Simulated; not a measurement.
# C₂H₇BSi: one molecule under many settings, part 2 of 2

Gaussian basis; the settings change from run to run.

## 7. wB97X/aug-cc-pVDZ

Options: multiplicity 3, relativity set to scalar.

in.yaml reads:

```yaml
crystal:
  periodic: [false, false, false]
  atoms:
    - {symbol: B, position_ang: [-0.174897, 2.274544, -0.306292]}
    - {symbol: C, position_ang: [0.149185, 0.892765, 0.288295]}
    - {symbol: C, position_ang: [-0.178906, -0.241395, -0.359244]}
    - {symbol: Si, position_ang: [0.163306, -1.967090, 0.271399]}
    - {symbol: H, position_ang: [0.106676, 3.288928, 0.262535]}
    - {symbol: H, position_ang: [-0.725610, 2.328066, -1.369121]}
    - {symbol: H, position_ang: [0.652102, 0.801235, 1.251582]}
    - {symbol: H, position_ang: [-0.681725, -0.133986, -1.321832]}
    - {symbol: H, position_ang: [1.015478, -2.702631, -0.701075]}
    - {symbol: H, position_ang: [0.853830, -1.882903, 1.583443]}
    - {symbol: H, position_ang: [-1.114138, -2.714633, 0.420810]}
basis:
  gaussian: {orbitals: aug-cc-pVDZ}
magnetization: {spin_polarized: true, initial_magnetization: 2}
hamiltonian: {xc: {name: wB97X}, pseudopotentials: {relativity: scalar}}
output: {forces: true}
```

Launch:

```sh
$ dft run in.yaml --threads 2 --pin off --events-out ev --progress --plain --max-ram 4352MiB
```

The program printed (excerpt; [...] marks lines left out):

```text
Functional definition: wB97X
  name "wB97X"
  cite "Chai & Head-Gordon, J. Chem. Phys. 128, 084106 (2008) doi:10.1063/1.2834918"
  cite "Becke, J. Chem. Phys. 107, 8554 (1997) doi:10.1063/1.475007"
[...]
  # The coefficients of nought are those of the uniform gas.
[...]
      + exact_x_lr(omega)
[...]
      + integral(e_c_pw_opposite_spin*poly(b97_u_opposite, 1, cos1, cos2, cos3, cos4))
1571 factors; integrals over basis functions are off by at most 7.8e-4 eV
731 factors; integrals over basis functions are off by at most 4.9e-6 eV
[...]
mean field -10751.92678535 eV, -395.1260214439 hartree, gradient 2.8e-5 eV, S^2 2.006134; 2 other end points of the search recorded, 0 dependent functions left out
[...]
reference -10751.92670695 eV, -395.1260185627 hartree; 20, 18 occupied and 139, 141 virtual orbitals, 1571 factors
Total energy: -10751.92670695 eV, -395.1260185627 hartree
[...]
Atom 1 at     0.149185     0.892765     0.288295 Å, force     1.441425     7.281863     2.903692 eV/Å
Atom 2 at    -0.178906    -0.241395    -0.359244 Å, force    -1.649495    -7.322811    -3.289380 eV/Å
Atom 3 at     0.163306    -1.967090     0.271399 Å, force    -0.137399     0.152028    -0.259681 eV/Å
Atom 4 at     0.106676     3.288928     0.262535 Å, force     0.081685     0.136621     0.157766 eV/Å
Atom 5 at    -0.725610     2.328066    -1.369121 Å, force    -0.118677    -0.068580    -0.232916 eV/Å
Atom 6 at     0.652102     0.801235     1.251582 Å, force     0.116386     0.083232     0.213369 eV/Å
Atom 7 at    -0.681725    -0.133986    -1.321832 Å, force    -0.072327    -0.082284    -0.145410 eV/Å
Atom 8 at     1.015478    -2.702631    -0.701075 Å, force     0.112075    -0.136202    -0.098160 eV/Å
Atom 9 at     0.853830    -1.882903     1.583443 Å, force     0.082451     0.038898     0.157693 eV/Å
Atom 10 at    -1.114138    -2.714633     0.420810 Å, force    -0.143531    -0.138924     0.037302 eV/Å
Dipole moment:     0.043555    -0.382192     0.076595 e Å
```

Wall time 26 s (2 threads of Arm Neoverse V1, shared host); peak memory 0.79 GiB.

Largest force 8.195 eV/Å, dipole 1.88 D, ⟨S²⟩ 2.006.

## 8. SPW92/def2-SVP

This run has the search for lower states set to light.

in.yaml, as its differences from that of step 7:

```diff
@@ -15,5 +15,5 @@
 basis:
-  gaussian: {orbitals: aug-cc-pVDZ}
-magnetization: {spin_polarized: true, initial_magnetization: 2}
-hamiltonian: {xc: {name: wB97X}, pseudopotentials: {relativity: scalar}}
+  gaussian: {orbitals: def2-SVP}
+hamiltonian: {xc: {name: SPW92}}
+scf: {lower_state_search: light}
 output: {forces: true}
```

Launched as before.

The program printed (excerpt; [...] marks lines left out):

```text
Functional definition: SPW92
  name "SPW92"
  cite "Dirac, Proc. Camb. Phil. Soc. 26, 376 (1930) doi:10.1017/S0305004100016108"
  cite "Slater, Phys. Rev. 81, 385 (1951) doi:10.1103/PhysRev.81.385"
  cite "Perdew & Wang, Phys. Rev. B 45, 13244 (1992) doi:10.1103/PhysRevB.45.13244"
[...]
1072 factors; their error is unknown
[...]
mean field -10675.03091683 eV, -392.3001503978 hartree, gradient 2.2e-5 eV, S^2 0.000000; 0 other end points of the search recorded, 0 dependent functions left out
[...]
reference -10675.03095422 eV, -392.3001517717 hartree; 19, 19 occupied and 76, 76 virtual orbitals, 1072 factors
Total energy: -10675.03095422 eV, -392.3001517717 hartree
Atom 0 at    -0.174897     2.274544    -0.306292 Å, force     0.152878    -0.587279     0.283018 eV/Å
Atom 1 at     0.149185     0.892765     0.288295 Å, force    -0.171341     0.681680    -0.317905 eV/Å
Atom 2 at    -0.178906    -0.241395    -0.359244 Å, force     0.165519    -0.567650     0.308329 eV/Å
Atom 3 at     0.163306    -1.967090     0.271399 Å, force    -0.063962     0.335300    -0.118316 eV/Å
Atom 4 at     0.106676     3.288928     0.262535 Å, force     0.135391     0.477712     0.272032 eV/Å
Atom 5 at    -0.725610     2.328066    -1.369121 Å, force    -0.269314     0.001369    -0.519925 eV/Å
Atom 6 at     0.652102     0.801235     1.251582 Å, force     0.313024    -0.058517     0.599008 eV/Å
Atom 7 at    -0.681725    -0.133986    -1.321832 Å, force    -0.322147     0.066699    -0.617081 eV/Å
Atom 8 at     1.015478    -2.702631    -0.701075 Å, force     0.195316    -0.186170    -0.234402 eV/Å
Atom 9 at     0.853830    -1.882903     1.583443 Å, force     0.166680     0.026096     0.317702 eV/Å
Atom 10 at    -1.114138    -2.714633     0.420810 Å, force    -0.302043    -0.189240     0.027539 eV/Å
Dipole moment:     0.010613    -0.232008     0.016231 e Å
```

Wall time 0.95 s (2 threads of Arm Neoverse V1, shared host).

Largest force 0.771 eV/Å, dipole 1.12 D.

## 9. HF/cc-pVTZ-DK

Options: atoms shaken by 0.08 Å.

in.yaml reads:

```yaml
crystal:
  periodic: [false, false, false]
  atoms:
    - {symbol: B, position_ang: [-0.268290, 2.337794, -0.279884]}
    - {symbol: C, position_ang: [0.202058, 0.933405, 0.226262]}
    - {symbol: C, position_ang: [-0.063100, -0.242880, -0.507625]}
    - {symbol: Si, position_ang: [0.118392, -2.019898, 0.296253]}
    - {symbol: H, position_ang: [-0.090582, 3.147550, 0.319315]}
    - {symbol: H, position_ang: [-0.623454, 2.365314, -1.475677]}
    - {symbol: H, position_ang: [0.826088, 0.752114, 1.280489]}
    - {symbol: H, position_ang: [-0.596309, -0.185260, -1.449079]}
    - {symbol: H, position_ang: [1.015473, -2.715049, -0.603878]}
    - {symbol: H, position_ang: [0.961115, -1.724573, 1.591178]}
    - {symbol: H, position_ang: [-1.216755, -2.797825, 0.332425]}
basis:
  gaussian: {orbitals: cc-pVTZ-DK}
hamiltonian: {xc: {name: HF}}
output: {forces: true}
```

Launched as before.

The program printed (excerpt; [...] marks lines left out):

```text
Functional definition: HF
  name "HF"
  cite "Fock, Z. Phys. 61, 126 (1930) doi:10.1007/BF01340294"
  parent pbe
[...]
1466 factors; their error is unknown
[...]
mean field -10721.76984684 eV, -394.0177743947 hartree, gradient 1.4e-5 eV, S^2 0.000000; 0 other end points of the search recorded, 0 dependent functions left out
[...]
reference -10721.76984684 eV, -394.0177743947 hartree; 19, 19 occupied and 203, 203 virtual orbitals, 1466 factors
Total energy: -10721.76984684 eV, -394.0177743947 hartree
Relativity: scalar
Atom 0 at    -0.268290     2.337794    -0.279884 Å, force     0.084702    -5.716865    -4.647893 eV/Å
Atom 1 at     0.202058     0.933405     0.226262 Å, force     0.977444    -3.681343     0.588898 eV/Å
Atom 2 at    -0.063100    -0.242880    -0.507625 Å, force    -0.226572     1.690384     2.963620 eV/Å
Atom 3 at     0.118392    -2.019898     0.296253 Å, force     0.631381     1.630408     0.159731 eV/Å
Atom 4 at    -0.090582     3.147550     0.319315 Å, force     0.499507     5.287469     3.484151 eV/Å
Atom 5 at    -0.623454     2.365314    -1.475677 Å, force    -0.028477     0.262123     1.318970 eV/Å
Atom 6 at     0.826088     0.752114     1.280489 Å, force    -2.142673     0.754070    -3.129857 eV/Å
Atom 7 at    -0.596309    -0.185260    -1.449079 Å, force     0.212211     0.362694     0.115957 eV/Å
Atom 8 at     1.015473    -2.715049    -0.603878 Å, force     0.262608    -0.672795    -0.296375 eV/Å
Atom 9 at     0.961115    -1.724573     1.591178 Å, force    -1.283445    -0.663916    -0.916658 eV/Å
Atom 10 at    -1.216755    -2.797825     0.332425 Å, force     1.013314     0.747772     0.359457 eV/Å
Dipole moment:    -0.110572    -0.170624     0.054139 e Å
```

Wall time 3.8 s (2 threads of Arm Neoverse V1, shared host); peak memory 0.56 GiB.

Largest force 7.368 eV/Å, dipole 1.01 D.

## 10. RPA/STO-3G

Set apart from the defaults: charge +1, multiplicity 2, a point charge of 1.00 e beside it, correlated electrons set to outside_noble_gas, the search for lower states set to full.

in.yaml reads:

```yaml
crystal:
  periodic: [false, false, false]
  atoms:
    - {symbol: B, position_ang: [-0.174897, 2.274544, -0.306292]}
    - {symbol: C, position_ang: [0.149185, 0.892765, 0.288295]}
    - {symbol: C, position_ang: [-0.178906, -0.241395, -0.359244]}
    - {symbol: Si, position_ang: [0.163306, -1.967090, 0.271399]}
    - {symbol: H, position_ang: [0.106676, 3.288928, 0.262535]}
    - {symbol: H, position_ang: [-0.725610, 2.328066, -1.369121]}
    - {symbol: H, position_ang: [0.652102, 0.801235, 1.251582]}
    - {symbol: H, position_ang: [-0.681725, -0.133986, -1.321832]}
    - {symbol: H, position_ang: [1.015478, -2.702631, -0.701075]}
    - {symbol: H, position_ang: [0.853830, -1.882903, 1.583443]}
    - {symbol: H, position_ang: [-1.114138, -2.714633, 0.420810]}
basis:
  gaussian: {orbitals: STO-3G, point_charges: [{charge: 1.00, position_ang: [4.197, 0.359, -0.584]}]}
total_charge: 1
magnetization: {spin_polarized: true, initial_magnetization: 1}
hamiltonian: {xc: {name: r2SCAN}}
correlation: {method: rpa, electrons: outside_noble_gas}
scf: {lower_state_search: full}
```

Same command.

The program printed (excerpt; [...] marks lines left out):

```text
Functional definition: r2SCAN
  name "r2SCAN"
  cite "Furness, Kaplan, Ning, Perdew & Sun, J. Phys. Chem. Lett. 11, 8208 (2020) doi:10.1021/acs.jpclett.0c02405"
  cite "Furness, Kaplan, Ning, Perdew & Sun, J. Phys. Chem. Lett. 11, 9248 (2020) doi:10.1021/acs.jpclett.0c03077"
  parent r2scan
[...]
390 factors; integrals over basis functions are off by at most 7.0e-5 eV
[...]
mean field -10600.90641850 eV, -389.5761253274 hartree, gradient 1.4e-6 eV, S^2 0.756880; 12 other end points of the search recorded, 0 dependent functions left out
8 core orbitals not correlated: weight in the atoms' cores, before any rotation towards them, 1.000 or more for the frozen orbitals, at most 0.000 for the correlated occupied ones
reference -10568.23602874 eV, -388.3755106485 hartree; 11, 10 occupied and 12, 13 virtual orbitals, 390 factors
Total energy: -10578.42572849 eV, -388.7499752074 hartree
```

It took 20 s on 2 threads of Arm Neoverse V1, shared host.

⟨S²⟩ 0.757.

## 11. The runs in one table

```
                level  charge  multiplicity               geometry  functions  energy (eV)    time
    B2PLYP/def2-mTZVP      -1             2                relaxed        100   -10734.353    10 s
r2SCAN50/x2c-TZVPPall      -1             2   shaken, point charge        233   -10752.410    71 s
      B97/aug-cc-pVDZ      -1             2                relaxed        159   -10739.483    50 s
      CCSD/cc-pVTZ-DK       0             1                relaxed        222   -10739.644    36 s
    wB97X/aug-cc-pVTZ       0             1                 shaken        349   -10740.833    27 s
    wB97X/aug-cc-pVDZ       0             3                relaxed        159   -10751.927    26 s
       SPW92/def2-SVP       0             1                relaxed         95   -10675.031  0.95 s
        HF/cc-pVTZ-DK       0             1                 shaken        222   -10721.770   3.8 s
           RPA/STO-3G       1             2  relaxed, point charge         31   -10578.426    20 s
```

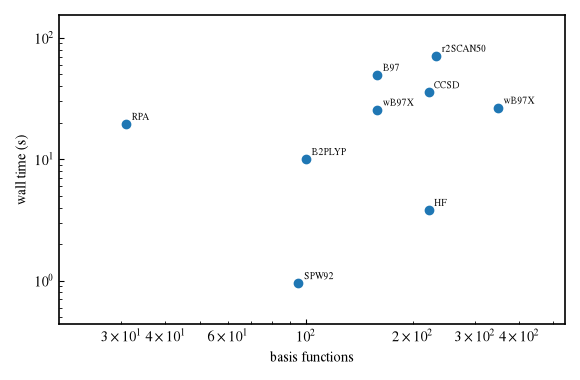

Wall time against the number of basis functions (shared host).

## 12. Results

What follows sums up all 2 parts.

| quantity | value |
| --- | --- |
| runs | 9 |
| quickest | SPW92/def2-SVP, 0.95 s |
| slowest | r2SCAN50/x2c-TZVPPall, 71 s |
| spread of total energies, same state and geometry | 64.6 eV |

In words: r2SCAN50/x2c-TZVPPall took 75 times as long as SPW92/def2-SVP. The jobs differ in tasks and options as well as level. Total energies at one charge and spin differ by 65 eV between levels, so only differences within one level mean anything. Some of these runs are scalar-relativistic and others not, which shifts the totals of all-electron atoms past neon by eV; core potentials, where a basis has them, take the core out of the total altogether. At the PBE0-D4/def2-TZVP geometry and in the same state, runs without warnings or point charges leave forces up to 0.77 eV/Å (SPW92/def2-SVP), against 7.4 eV/Å where the atoms were moved.
